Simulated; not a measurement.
# Bands by layer and vacuum level of bilayer InSe, part 2 of 4

Wanted: the bands by layer, the work function or ionisation potential, and valence spectra of bilayer InSe. Spin–orbit coupling is left out of the bands unless a step names it.

What experiments report for this system:
- Band energy, 2L, splitting at Gamma between v and v1 (±3/2): 0.87 eV (micro-ARPES; exfoliated bilayer under graphene; 100 K; Graphene-covered film; difference of two fitted band energies). “Indirect to direct gap crossover in two-dimensional InSe revealed by ARPES”, 2019, arxiv:1901.06943.

DFT, LDA, plane-wave PAW, default files, scalar-relativistic.

So far, gap on the k-mesh (eV): step 2 (the crystal that the slab is cut from) 0.500.

**3. Relaxing the atoms**

System of this step: InSe. The cell holds 8 atoms: 4 Se and 4 In. Cell: a = 4.047 Å, b = 4.047 Å, c = 29.334 Å, α = 90.0°, β = 90.0°, γ = 120.0°. It derives from InSe. How the cell was made: sheets cut from a layered crystal; 2 sheets. Regions: L1, 1 atom (1 Se); L2, 1 atom (1 In); L3, 1 atom (1 In); rest, 5 atoms (3 Se and 2 In). Vacuum lies along c.

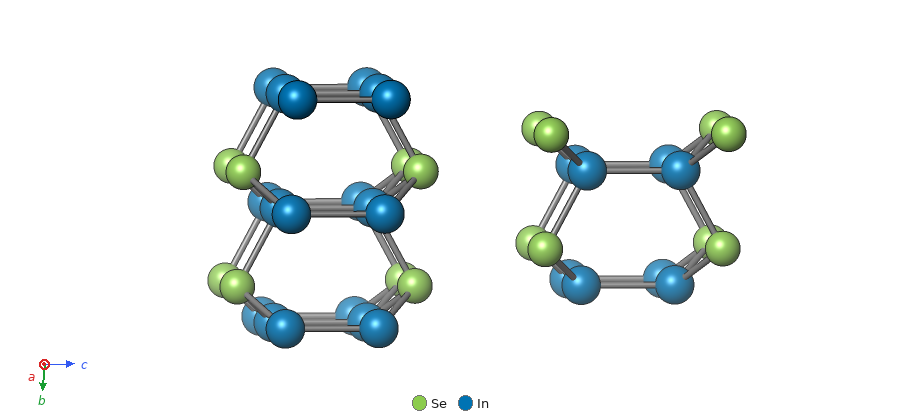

The cell of this step (selenium green, indium blue). 2×2×1 cells are drawn. Some periodic images of atoms are drawn too.

Levels and vacuum steps follow bond lengths, so the atoms are relaxed first. A dispersion term is on, which sets the spacing of the sheets. Its parameters are those fitted for PBE, a rough choice beside LDA, which binds strongly by itself.

The input, input.yaml:

```yaml
crystal:
  lattice:
    - [4.047329315, 0.0, 0.0]
    - [-2.023664658, 3.505090004, 0.0]
    - [0.0, 0.0, 29.3336220534]
  atoms:
    - { symbol: Se, position: [0.666666667, 0.333333333, 0.744320698] }
    - { symbol: In, position: [0.333333333, 0.666666667, 0.701482684] }
    - { symbol: In, position: [0.333333333, 0.666666667, 0.606229657] }
    - { symbol: Se, position: [0.666666667, 0.333333333, 0.563391642] }
    - { symbol: Se, position: [0.333333333, 0.666666667, 0.436627792] }
    - { symbol: In, position: [0.0, 0.0, 0.393782024] }
    - { symbol: In, position: [0.0, 0.0, 0.29852507] }
    - { symbol: Se, position: [0.333333333, 0.666666667, 0.255679302] }
kpoints:
  mp_grid: { grid: [6, 6, 1] }
scf:
  occupations: { method: fermi_dirac, width: 0.02 }
  n_extra_bands: 8
hamiltonian:
  xc: lda
  pseudopotentials: { kind: paw }
  dispersion: d3bj
output:
  forces: true
  write_potential: true
  volumetric_format: []
relax:
  f_tol: 0.03
  max_steps: 45
```

The run is started by

```
$ dft run input.yaml --threads 4 --pin off --max-ram 14336MiB --backend cpu --events-out ev --progress --plain --runs-dir out
```

Numbers of over 12 decimals in the logs are rounded to 6 here.

The log of the run:

```text
Warning: the engine holds no damping parameters fitted to this dispersion correction and functional, so the run takes those fitted to pbe (hamiltonian.dispersion, under Limitations)
[...]
Crystal: 8 atoms, lattice volume = 416.134 Å³
Basis set: ecut = 420 eV, 8151 PW (Γ)
Bands: 66, of which v1, the nominal top of the filled ones, is band 58 counted from 1 (57 counted from 0)
Symmetry: 6 space group operations
[...]
k-points: 7 of 36 (time reversal used)
[...]
SCF iter   1: F=—  HF=-43367.181200 eV  |F-HF|=—  |Δ(HF+E_count)|=         —  Δρ=5.30e-3  dr2=1.65e-1  ethr=1.77e-3  ⟨swp⟩=8.3  Hψ=1998  notcnv=0
[...]
SCF iter   6: F=-43367.145197 eV  HF=-43367.145206 eV  |F-HF|=9.05e-6  |Δ(HF+E_count)|=   3.35e-6  Δρ=4.32e-5  dr2=1.77e-5  ethr=1.94e-8  ⟨swp⟩=10.1  Hψ=4101  notcnv=0
SCF 1 converged in 6 iterations: F = -43367.145197 eV  dr2 = 1.77e-5
[...]
relax step   1: F+E_penalty+E_count = -43367.14519735 eV  Δ(F+E_penalty+E_count) = +0.000e0 eV  max|allowed force component| = 3.140e-1 eV/Å  Δτ_max = 0.0000 Å  (6 SCF iters, dr2 threshold 2.25e-5 eV, accepted)
[...]
iter 1 solved again at ethr=7.07e-5 eV; its pass at ethr=3.10e-3 eV (dr2=8.21e-2 eV) is discarded
[...]
SCF iter   7: F=-43367.179609 eV  HF=-43367.179613 eV  |F-HF|=4.56e-6  |Δ(HF+E_count)|=   1.85e-6  Δρ=1.42e-5  dr2=5.20e-6  ethr=5.31e-9  ⟨swp⟩=10.3  Hψ=4175  notcnv=0
SCF 2 converged in 7 iterations: F = -43367.179609 eV  dr2 = 5.20e-6
[...]
relax step   2: F+E_penalty+E_count = -43367.17960856 eV  Δ(F+E_penalty+E_count) = -3.441e-2 eV  max|allowed force component| = 3.629e-1 eV/Å  Δτ_max = 0.1946 Å  (7 SCF iters, dr2 threshold 6.16e-6 eV, accepted)
SCF iter   1: F=—  HF=-43367.320712 eV  |F-HF|=—  |Δ(HF+E_count)|=         —  Δρ=6.81e-3  dr2=1.33e-1  ethr=1.28e-3  ⟨swp⟩=6.0  Hψ=1381  notcnv=0
[...]
SCF iter   7: F=-43367.284772 eV  HF=-43367.284778 eV  |F-HF|=5.87e-6  |Δ(HF+E_count)|=   1.77e-6  Δρ=1.55e-5  dr2=6.53e-6  ethr=7.10e-9  ⟨swp⟩=10.1  Hψ=4187  notcnv=0
SCF 3 converged in 7 iterations: F = -43367.284772 eV  dr2 = 6.53e-6
relax step   3: F+E_penalty+E_count = -43367.28477219 eV  Δ(F+E_penalty+E_count) = -1.052e-1 eV  max|allowed force component| = 1.372e-1 eV/Å  Δτ_max = 0.1930 Å  (7 SCF iters, dr2 threshold 8.23e-6 eV, accepted)
[...]
relax step   4: F+E_penalty+E_count = -43367.38094287 eV  Δ(F+E_penalty+E_count) = -9.617e-2 eV  max|allowed force component| = 7.976e-2 eV/Å  Δτ_max = 0.1989 Å  (8 SCF iters, dr2 threshold 2.69e-6 eV, accepted)
[...]
relax step   5: F+E_penalty+E_count = -43367.45023756 eV  Δ(F+E_penalty+E_count) = -6.929e-2 eV  max|allowed force component| = 7.151e-2 eV/Å  Δτ_max = 0.1929 Å  (8 SCF iters, dr2 threshold 9.09e-7 eV, accepted)
[...]
relax step   6: F+E_penalty+E_count = -43367.45471056 eV  Δ(F+E_penalty+E_count) = -4.473e-3 eV  max|allowed force component| = 1.198e-1 eV/Å  Δτ_max = 0.1525 Å  (7 SCF iters, dr2 threshold 1.73e-6 eV, accepted)
[...]
relax step   7: F+E_penalty+E_count = -43367.46119188 eV  Δ(F+E_penalty+E_count) = -6.481e-3 eV  max|allowed force component| = 4.929e-3 eV/Å  Δτ_max = 0.0515 Å  (5 SCF iters, dr2 threshold 1.15e-5 eV, accepted)
[...]
SCF iter   5: F=-43367.461195 eV  HF=-43367.461195 eV  |F-HF|=2.02e-9  |Δ(HF+E_count)|=   1.07e-8  Δρ=1.02e-6  dr2=8.68e-9  ethr=8.62e-11  ⟨swp⟩=9.0  Hψ=2939  notcnv=0
SCF 8 converged in 5 iterations: F = -43367.461195 eV  dr2 = 8.68e-9
relax step   8: F+E_penalty+E_count = -43367.46119477 eV  Δ(F+E_penalty+E_count) = -2.884e-6 eV  max|allowed force component| = 5.407e-3 eV/Å  Δτ_max = 0.0000 Å  (5 SCF iters, accepted)
NSCF: frozen V_eff on 7 k-points
the band table was solved once a step of the walk had ended and its energy, with any forces and stress, was formed, with the checks that follow a solve (2142 applications of the Hamiltonian). They found nothing against the state; the energy, forces and stress were not computed again (output.eigenvalues in the input reference)
WARN: The output density's exchange-correlation potential varies sharply where the density is thin. Do not read a vacuum level from v_tot or v_xc, or from such a field of the output density. On a cell that repeats whose density bears no net charge and no dipole along the vacuum's axis use v_es (v_loc + v_h of the components); under efield.dipole_correction with no amplitude use v_es + v_field, which holds any externa [...]
SCF converged after 5 iterations
Free energy (F): -43367.461195 eV
[...]
Internal energy: -43367.461195 eV  (E = F + TS)
E sigma→0 (E₀):  -43367.461195 eV
Fermi energy:    1.634292 eV
[...]
--- Forces (eV/Å), atoms counted from 1 ---
  atom   1  Se    -0.00000000    -0.00000000     0.00178206
  atom   2  In     0.00000000     0.00000000     0.00170659
  atom   3  In    -0.00000000     0.00000000     0.00025627
  atom   4  Se     0.00000000    -0.00000000     0.00490511
  atom   5  Se    -0.00000000    -0.00000000     0.00137439
  atom   6  In     0.00000000     0.00000000    -0.00542492
  atom   7  In     0.00000000     0.00000000    -0.00272045
  atom   8  Se    -0.00000000    -0.00000000    -0.00202308
  max |Σ_I F_I| component: 1.44e-4 eV/Å
--- Band table (eV; the first three rows and the last of 7) ---
  k-point 0: bands = [... 54 lower, 0.3070, 0.3070, 0.3329, 1.2088, 1.9443, 2.8500, 3.3780, 3.5159, ... 4 higher]
  k-point 1: bands = [... 54 lower, -0.0904, 0.0829, 0.7925, 1.2884, 3.1097, 3.3660, 4.0138, 4.0903, ... 4 higher]
  k-point 2: bands = [... 54 lower, -0.4353, -0.3533, 0.3368, 0.6066, 2.9956, 3.1685, 3.3730, 3.6638, ... 4 higher]
  k-point 6: bands = [... 54 lower, -0.6643, -0.4302, -0.3355, 0.0372, 3.3095, 3.4757, 4.1152, 4.1685, ... 4 higher]
--- Relaxed structure (8 steps of the walk, 8 accepted, 0 SCFs on fresh bases) ---
  F+E_penalty+E_count = -43367.46119477 eV   max|allowed force component| = 5.407e-3 eV/Å
  atoms:
    - { symbol: Se, position: [0.666667, 0.333333, 0.718229] }
    - { symbol: In, position: [0.333333, 0.666667, 0.677058] }
    - { symbol: In, position: [0.333333, 0.666667, 0.584356] }
    - { symbol: Se, position: [0.666667, 0.333333, 0.543295] }
    - { symbol: Se, position: [0.333333, 0.666667, 0.456602] }
    - { symbol: In, position: [-3.1143325708909586e-17, 0, 0.415659] }
    - { symbol: In, position: [-3.15471834691446e-17, 1.1070067553308348e-18, 0.323010] }
    - { symbol: Se, position: [0.333333, 0.666667, 0.281829] }
```

The job ended after 28 s (4 threads of Arm Neoverse V2, shared host; peak memory 0.88 GiB).

Step by step:

```tsv
step	energy less that of the first step (eV)	largest force component (eV/Å)
1	0.0000	0.3140
2	-0.0344	0.3629
3	-0.1396	0.1372
4	-0.2357	0.0798
5	-0.3050	0.0715
6	-0.3095	0.1198
7	-0.3160	0.0049
8	-0.3160	0.0054
```

The run keeps the 6 symmetry operations that it works with, so distortions that break them were not tested.

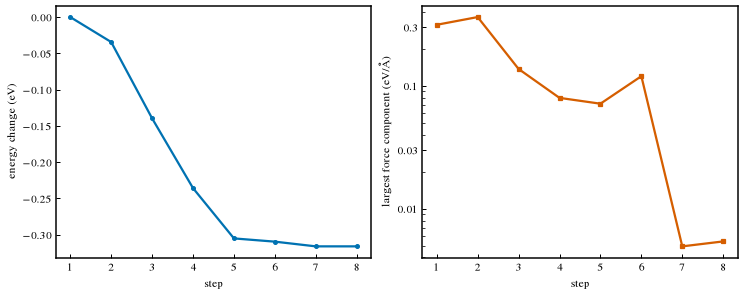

Energy and largest force along the relaxation.

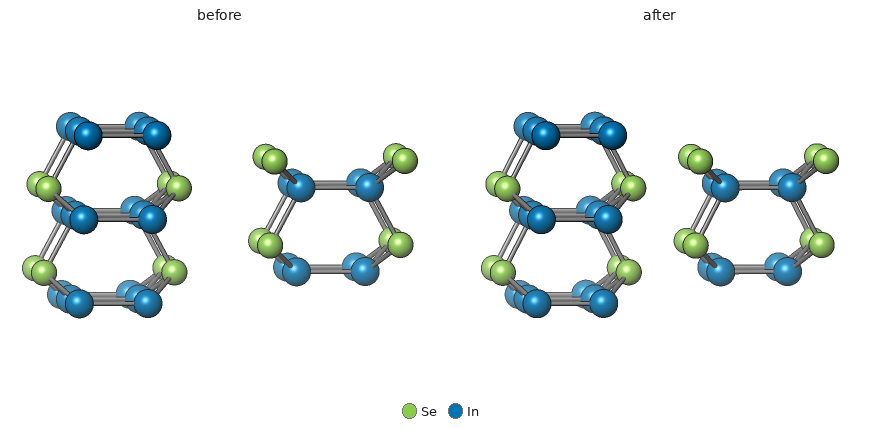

Before and after, at one scale.

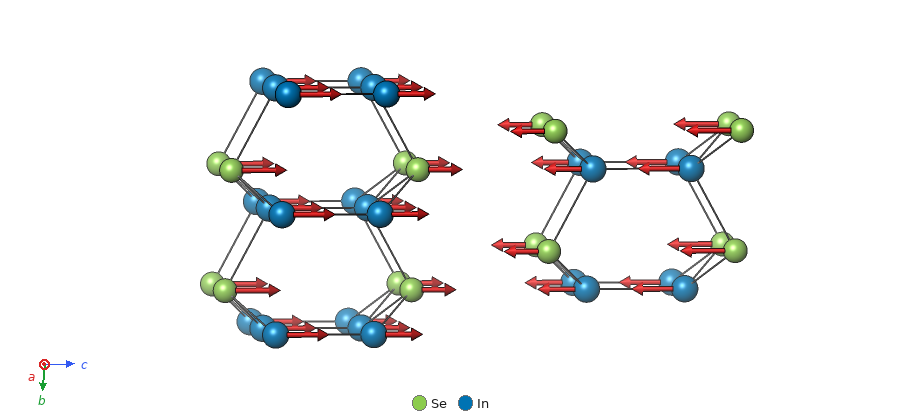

Displacements in the relaxation, exaggerated; the longest in the cell stands for 0.77 Å. 2×2×1 cells are drawn. Some periodic images of atoms are drawn too.

The atoms that moved most (Å):

```tsv
atom	dx	dy	dz	length
Se8	0.000	0.000	0.767	0.767
Se1	0.000	0.000	-0.765	0.765
In7	0.000	0.000	0.718	0.718
In2	0.000	0.000	-0.716	0.716
In6	0.000	0.000	0.642	0.642
In3	0.000	0.000	-0.642	0.642
Se4	0.000	0.000	-0.590	0.590
Se5	0.000	0.000	0.586	0.586
```

Final coordinates:

```cif
data_structure
_symmetry_space_group_name_H-M 'P 1'
_symmetry_Int_Tables_number 1
_cell_length_a 4.0473
_cell_length_b 4.0473
_cell_length_c 29.3336
_cell_angle_alpha 90.000
_cell_angle_beta 90.000
_cell_angle_gamma 120.000
_cell_volume 416.13
loop_
_atom_site_label
_atom_site_type_symbol
_atom_site_fract_x
_atom_site_fract_y
_atom_site_fract_z
_atom_site_occupancy
Se1 Se 0.66667 0.33333 0.71823 1
In2 In 0.33333 0.66667 0.67706 1
In3 In 0.33333 0.66667 0.58436 1
Se4 Se 0.66667 0.33333 0.54330 1
Se5 Se 0.33333 0.66667 0.45660 1
In6 In 0.00000 0.00000 0.41566 1
In7 In 0.00000 0.00000 0.32301 1
Se8 Se 0.33333 0.66667 0.28183 1
```

Numbers from this step:

* free energy: -43367.4612 eV
* Fermi energy: 1.634 eV
* symmetry operations: 6
* gap on the k-mesh: 0.6559 eV
* ionisation potential, upper face: 5.683 eV
* upper vacuum level less the lowest empty level (Kohn–Sham affinity): 5.027 eV
* ionisation potential, lower face: 5.683 eV

Moves this large partly reflect the lattice, which isn't this functional's own: the parent crystal stands at -2.3 GPa.

(Continued in part 3 of 4.)

[Logs are printed without paths, hosts, clocks, repeated set-up lines and the standing remarks that a program may print on its own settings, such as how far it seeks lower states.]

[Hosts, paths, dates, database ids (printed as entryN), source tags and the programs' standing remarks are cut or masked in the printed files.]

[Maps of the electrostatic potential energy from the program leave out the sawtooth potential of an applied field or a dipole correction, so their vacuum need not be flat; work functions include it.]
